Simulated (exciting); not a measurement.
# The Se K edge of Zn₂SeS, electron and core hole interacting

Zn₂SeS (space group R3m, No. 160); a = 3.907 Å and c = 19.151 Å. The absorbing Se atom has four Zn at 2.42 to 2.45 Å as nearest neighbours. The Se K edge comes from the Bethe–Salpeter equation on LDA bands in exciting, an all-electron program, with 30 empty bands on 3 × 3 × 3 k-points and a Lorentzian half width of 1.17 eV. The curves differ in how much of the interaction between the excited electron and the core hole they keep.

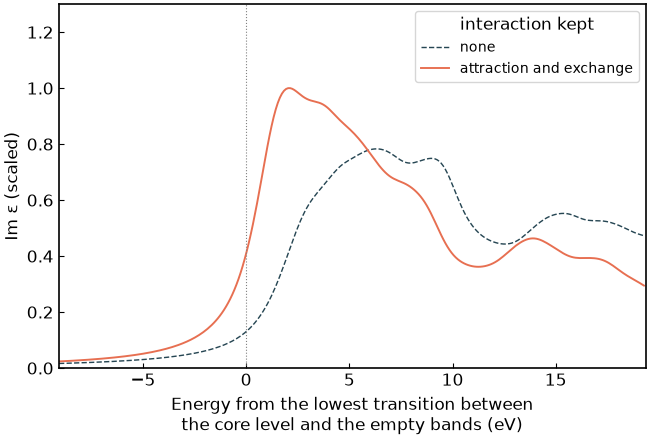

In the range drawn the curve without any interaction is highest at 6.3 and 9.0 eV, the one with the full interaction at 2.1 eV. Of the absorption drawn, the part below 3 eV rises from 12 to 27 %: the attraction between the electron and the hole moves weight down. The first bright line lies 0.4 eV above the plot's zero but 0.6 eV below the lowest transition that this mesh of k-points holds: the core hole attracts the electron, but whether it binds it this run doesn't tell. On 27 k-points such energies aren't converged. Small wiggles at higher energy come partly from the coarse mesh. The computed onset is no measured edge energy, so only energy differences are shown. The structure is taken as given: this run doesn't tell whether it is the form that the compound takes at room conditions.

Measured cost of this study's runs, whether or not they are used above (exciting, LDA, LAPW, Zn2SeS, 4 atoms, k-mesh 3×3×3), on shared hosts:

| run | empty bands | hardware | runs | wall time |
| --- | --- | --- | --- | --- |
| SCF | – | 4 MPI ranks of Intel Xeon at 2.50GHz (Skylake/Cascade Lake) | 2 | 2.4 to 2.6 min each |
| core-level BSE | 30 | 4 MPI ranks of Intel Xeon at 2.50GHz (Skylake/Cascade Lake) | 1 | 70 min |
| independent-particle core spectrum, from stored matrix elements | 30 | 4 threads of Intel Xeon at 2.50GHz (Skylake/Cascade Lake) | 1 | 3 s |

Each time is that of one step. Some steps read the files of earlier runs, which need not all be listed here.
